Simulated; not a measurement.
Single-point calculation, with input and output: TiCl₄

The run: single-point calculation of TiCl₄ (molecule in a box, 5 atoms in the cell). Method and program: DFT PBE+D3(BJ), scalar-relativistic, plane waves, PAW, no spin polarisation.

The structure derives from an entry of the Crystallography Open Database. It belongs to a series of runs on one base structure; here: the molecular layer at its places in the relaxed adsorbed structure. Figures and captions count atoms from 1; the log counts them from 0 in places.

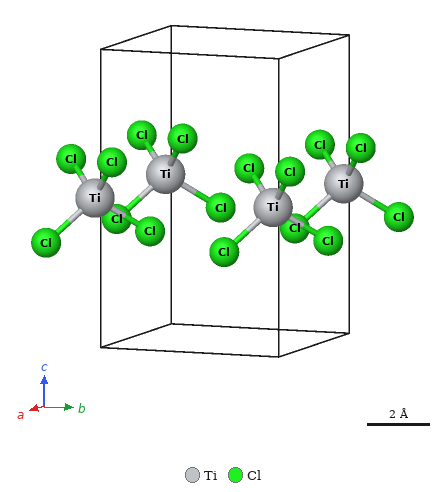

**Figure 1.** The input geometry (ball-and-stick view of the cell of the calculation, with the vacuum cut short, seen slightly off an axis). Near neighbours in the crystal (not all of them lie inside the picture): Ti has 4 Cl at 2.19 to 2.22 Å; Cl has 1 Ti at 2.19 to 2.22 Å.

## Input file
```yaml
crystal:
  lattice:
    - [6.2014901219, 0.0, 0.0]
    - [0.0, 6.2014901219, 0.0]
    - [0.0, 0.0, 27.8247371166]
  atoms:
    - { symbol: Ti, position: [0.0184077705, 0.9756304272, 0.6723216784] }
    - { symbol: Cl, position: [0.2281161563, 0.7843775169, 0.6236418689] }
    - { symbol: Cl, position: [0.2257662064, 1.1531168972, 0.7220700995] }
    - { symbol: Cl, position: [-0.1997323958, 0.7551210392, 0.7097136131] }
    - { symbol: Cl, position: [-0.1757134553, 1.2078808368, 0.6304216459] }
basis:
  ecutwfc: 420
kpoints:
  mp_grid: { grid: [3, 3, 1] }
hamiltonian:
  xc: pbe
  dispersion: d3bj
scf:
  occupations: { method: gaussian, width: 0.1 }
output:
  forces: true
  eigenvalues: true
  write_density: true
  volumetric_format: npy
efield:
  axis: 3
  dipole_correction: true
  ramp_width: 0.04
```

Machine: 8 threads of Arm Neoverse V2, 24 GiB of memory available, shared host.

Launch command:
```bash
dft run input.yaml --threads 8 --pin off --max-ram 20480MiB --backend cpu --events-out ev --progress --plain --runs-dir out
```

## The program's output
```
Engine: dft, aarch64-unknown-linux-gnu
Pseudopotentials: kind: paw
Pseudopotential: Ti, paw, valence charge 12, recommended cutoff 420 eV (normal), Ti.paw
Pseudopotential: Cl, paw, valence charge 7, recommended cutoff 420 eV (normal), Cl.paw
Functional definition: PBE
  parameter kappa = 0.804
  parameter beta = 0.06672455060314922
  exchange = pbe_x(kappa = kappa, mu = beta*pi^2/3)
  correlation = pbe_c(beta = beta)
Crystal: 5 atoms, lattice volume = 1070.097 Å³
Basis set: ecut = 420 eV, 20977 PW (Γ), exchange–correlation on 90×90×384 points (8 copies of the dense FFT grid, shifted against one another)
Bands: 25, of which v1, the nominal top of the filled ones, is band 20 counted from 1 (19 counted from 0)
Symmetry: 1 space group operations
Space group: P1 (ITA 1), of the structure as read, at distance tolerance 1.0e-4 Å
k-points: 5 of 9 (time reversal used)
Non-local potential: Ti, projectors of the file, l = 0: 3, l = 1: 2, l = 2: 3, l = 3: 1
Non-local potential: Cl, projectors of the file, l = 0: 2, l = 1: 2, l = 2: 2
PAW form: soft (Blöchl's): semilocal exchange-correlation on the pseudo side does not see the compensation charge
PAW one-centre angular grid: Ti, 590 points (default); XC on 64 Gauss nodes
PAW one-centre angular grid: Cl, 110 points (default); XC on 64 Gauss nodes
Initial density: superposition of atomic densities (neutral atoms: chi_scale 0, normalization atom), corrected by the library's trained network
Initial wavefunctions: pseudopotential atomic-orbital guess
Functional: x = pbe(κ = 0.804, μ = 0.2195149727645171), c = pbe(β = 0.06672455060314922)
SCF iter   1: F=—  HF=-6826.078032 eV  |F-HF|=—  |Δ(HF+E_count)|=         —  Δρ=5.76e-4  dr2=3.32e-3  ethr=1.77e-3  p=0.032 e·Å  D=5.47e-3 V/Å  ΔV_dip=-0.15 eV  dr2_dipole=4.97e-5  V_vac-E_F(+/−)=6.40/6.55 eV  ⟨swp⟩=5.6  Hψ=577  notcnv=0
efield: sawtooth ramp at fractional position 0.1529 (placed from the atoms, in the widest stretch of the axis that holds none; the zero of the levels goes with the place), width 0.0400; the density the first Hamiltonian is built on has a dipole p = 0.032 e·Å; the dipole correction subtracts the counter field D = 5.47e-3 V/Å, which shifts the + side's vacuum level by -0.15 eV against the − side's; the planar-averaged density in the ramp window peaks in size at 1.7e-7 e/Å³
preconditioner: auto → Resta (q_TF=auto, 1.578 Å⁻¹)  ε∞=1.7  [insulator: Δε(μ)=3.370 eV  Ē_g=7.794 eV  σ=0.100 eV  W_gap=1.00  n_scr=76 (ndim 8)  ℏωp=6.4 eV  f_vac=0.805  D(μ)=0.00/eV (n_scr^D=0)  ε∞_Penn≈1.7  vacuum switching on, ρ_ref=4.4e-3 e/Å³]
SCF iter   2: F=—  HF=-6826.080240 eV  |F-HF|=—  |Δ(HF+E_count)|=   2.21e-3  Δρ=4.27e-4  dr2=3.01e-3  ethr=8.29e-6  p=0.024 e·Å  D=4.12e-3 V/Å  ΔV_dip=-0.11 eV  dr2_dipole=2.05e-5  V_vac-E_F(+/−)=6.41/6.52 eV  ⟨swp⟩=2.0  Hψ=278  notcnv=0
SCF iter   3: F=—  HF=-6826.080421 eV  |F-HF|=—  |Δ(HF+E_count)|=   1.81e-4  Δρ=3.03e-4  dr2=1.58e-3  ethr=7.52e-6  p=0.028 e·Å  D=4.68e-3 V/Å  ΔV_dip=-0.13 eV  dr2_dipole=1.31e-7  V_vac-E_F(+/−)=6.42/6.55 eV  ⟨swp⟩=2.0  Hψ=160  notcnv=0
SCF iter   4: F=—  HF=-6826.080710 eV  |F-HF|=—  |Δ(HF+E_count)|=   2.88e-4  Δρ=1.17e-4  dr2=1.59e-4  ethr=3.96e-6  p=0.029 e·Å  D=4.89e-3 V/Å  ΔV_dip=-0.14 eV  dr2_dipole=4.06e-6  V_vac-E_F(+/−)=6.42/6.55 eV  ⟨swp⟩=2.0  Hψ=126  notcnv=0
SCF iter   5: F=—  HF=-6826.081002 eV  |F-HF|=—  |Δ(HF+E_count)|=   2.93e-4  Δρ=4.10e-5  dr2=1.28e-5  ethr=3.97e-7  p=0.027 e·Å  D=4.65e-3 V/Å  ΔV_dip=-0.13 eV  dr2_dipole=5.97e-9  V_vac-E_F(+/−)=6.43/6.56 eV  ⟨swp⟩=2.0  Hψ=161  notcnv=0
SCF iter   6: F=—  HF=-6826.081115 eV  |F-HF|=—  |Δ(HF+E_count)|=   1.12e-4  Δρ=1.15e-5  dr2=1.49e-6  ethr=3.20e-8  p=0.028 e·Å  D=4.66e-3 V/Å  ΔV_dip=-0.13 eV  dr2_dipole=4.49e-11  V_vac-E_F(+/−)=6.43/6.56 eV  ⟨swp⟩=2.0  Hψ=180  notcnv=0
SCF iter   7: F=-6826.081122 eV  HF=-6826.081122 eV  |F-HF|=1.55e-7  |Δ(HF+E_count)|=   7.54e-6  Δρ=3.11e-6  dr2=9.55e-8  ethr=2.50e-10  p=0.028 e·Å  D=4.67e-3 V/Å  ΔV_dip=-0.13 eV  dr2_dipole=1.45e-10  V_vac-E_F(+/−)=6.43/6.56 eV  ⟨swp⟩=7.2  Hψ=634  notcnv=0
SCF 1 converged in 7 iterations: F = -6826.081122 eV  dr2 = 9.55e-8
  greatest PAW one-centre occupation: 0.999 electrons in one spin orbital (limit 2), on the Ti atom at site 0 (counted from 0), in its partial waves of l = 0
```

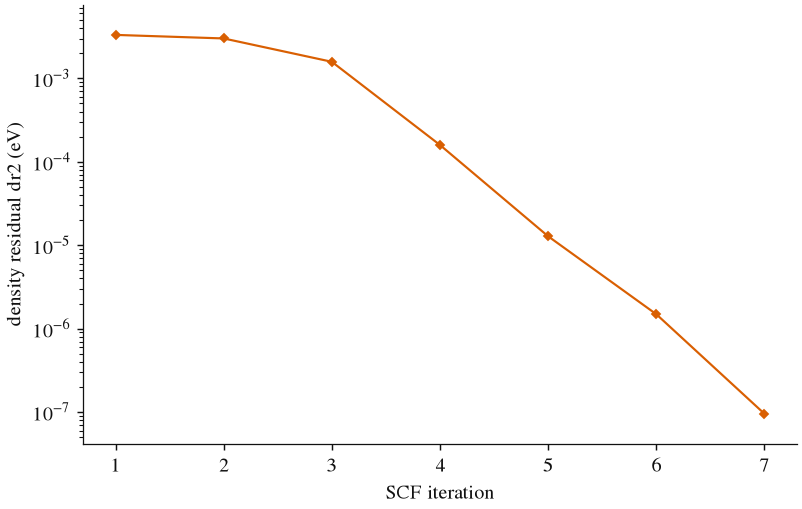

**Figure 2.** Convergence of the self-consistent field: density residual dr2 against the SCF iteration. The residual falls at every step.

```
SCF converged after 7 iterations
Free energy (F): -6826.081122 eV
Harris-Foulkes:  -6826.081122 eV  (|F-HF|=1.55e-7)
Internal energy: -6826.081122 eV  (E = F + TS)
E sigma→0 (E₀):  -6826.081122 eV
Fermi energy:    -5.364339 eV
Dipole field:    D = 0.004674 V/Å  (p = 0.027643 e·Å, saw-weighted, corrected)
Work function:   Φ+ = 6.4321 eV   Φ− = 6.5622 eV
Levels:          The Fermi level and band energies are counted from a zero that moves with the ramp; work functions are not
--- Per-component energies (eV) ---
  E_band       = -711.452637
  E_kinetic    = 910.476947
  E_local      = -16251.305495  (includes V_loc(G=0)·N_el)
  E_nonlocal   = 119.040206
  E_hartree    = 7635.745092
  E_xc         = -523.059907
  E_vxc        = -605.803548  (∫ρ·V_xc dr)
  E_paw        = -3682.731157  (= ΣΔE_a)
  E_vpaw       = -155.362625  (= ΣTr[D̂ρ^β])
  E_aug_tail   = 0.000477  (compensation charges beyond the density's cutoff)
  E_efield     = 0.000065  (sawtooth field / dipole correction)
  E_vefield    = 0.006040  (∫n·V_field dr)
  E_ewald      = 4966.136837
  E_disp       = -0.384185  (pairwise vdW)
  E_smearing   = -0.000000  (= −TS)
  E_closure    = 0.000000  (closes the sum)
  Σ components = -6826.081122   (vs F -6826.081122, Δ=0.00e0)
--- Forces (eV/Å), atoms counted from 1 ---
  atom   1  Ti     0.10964777    -0.05148500    -0.55892679
  atom   2  Cl    -0.34997191     0.31146642     0.35608549
  atom   3  Cl    -0.09321472    -0.06319660    -0.02948889
  atom   4  Cl     0.08793418     0.09360431    -0.00990646
  atom   5  Cl     0.24551953    -0.29046895     0.24223767
  max |Σ_I F_I| component: 8.52e-5 eV/Å
--- Band table (eV; the first three rows and the last of 5) ---
  k-point 0: bands = ["-62.9270", "-39.1917", "-39.1876", "-39.1719", "-19.8966", "-19.6444", "-19.5703", "-19.5027", "-9.0474", "-8.6854", "-8.6695", "-8.5495", "-8.4607", "-8.3269", "-7.7910", "-7.7702", "-7.7200", "-7.2186", "-7.1797", "-7.1369", "-3.6685", "-3.6347", "-2.8593", "-2.8285", "-2.7796"]
  k-point 1: bands = ["-62.9270", "-39.1917", "-39.1876", "-39.1719", "-19.8780", "-19.6517", "-19.5752", "-19.5096", "-9.0311", "-8.7115", "-8.6568", "-8.5726", "-8.3715", "-8.2374", "-7.9219", "-7.8580", "-7.8093", "-7.2301", "-7.1518", "-7.0680", "-3.6220", "-3.5991", "-2.8854", "-2.8540", "-2.7745"]
  k-point 2: bands = ["-62.9270", "-39.1917", "-39.1876", "-39.1719", "-19.8785", "-19.6565", "-19.5696", "-19.5097", "-9.0336", "-8.7117", "-8.6520", "-8.5733", "-8.3687", "-8.2400", "-7.9214", "-7.8615", "-7.8134", "-7.2287", "-7.1450", "-7.0728", "-3.6249", "-3.5950", "-2.8811", "-2.8538", "-2.7738"]
  k-point 4: bands = ["-62.9270", "-39.1917", "-39.1876", "-39.1719", "-19.8616", "-19.6603", "-19.5762", "-19.5163", "-9.0467", "-8.6916", "-8.6496", "-8.5808", "-8.2436", "-8.2242", "-8.0434", "-7.9467", "-7.9074", "-7.1667", "-7.0981", "-7.0676", "-3.5852", "-3.5547", "-2.8816", "-2.8229", "-2.7839"]
```

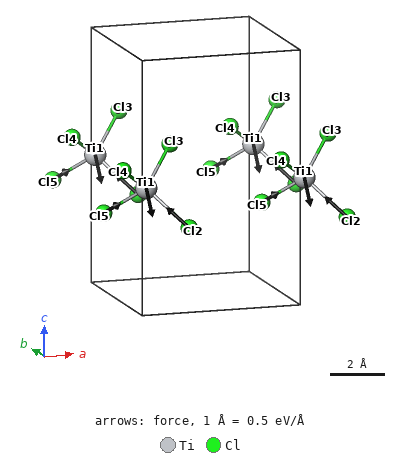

**Figure 3.** Forces on the atoms as black arrows (ball-and-stick view of the cell of the calculation, with the vacuum cut short, seen slightly off an axis; atoms are numbered from 1 in the order of the input). The largest act on Cl2 (0.59 eV/Å); Ti1 (0.57 eV/Å); Cl5 (0.45 eV/Å). The geometry is not a stationary point of this energy.

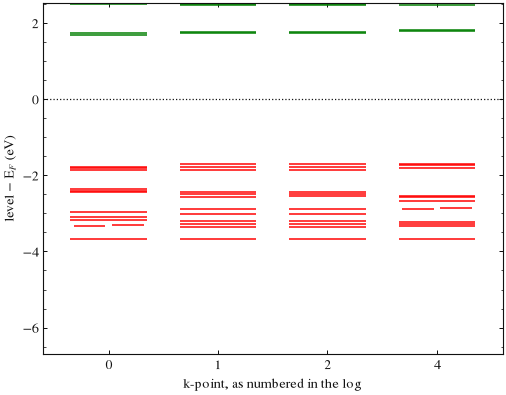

**Figure 4.** Kohn–Sham levels near the Fermi level (dotted) at the few k-points that the log prints; levels within 0.02 eV of each other stand side by side. Among these points the highest filled and lowest empty levels are 3.40 eV apart, which is the gap on the mesh.

## Key numbers

| quantity | value |
| --- | --- |
| outcome | converged |
| electrons treated | 40 |
| free energy | −6826.0811 eV |
| Fermi energy | −5.364 eV |
| gap on the k-point mesh | 3.39 eV |
| largest force (length of the vector) | 0.588 eV/Å |
| wall time | 1.8 s (CPU time 13 s) |
| peak memory | 1.2 GiB |
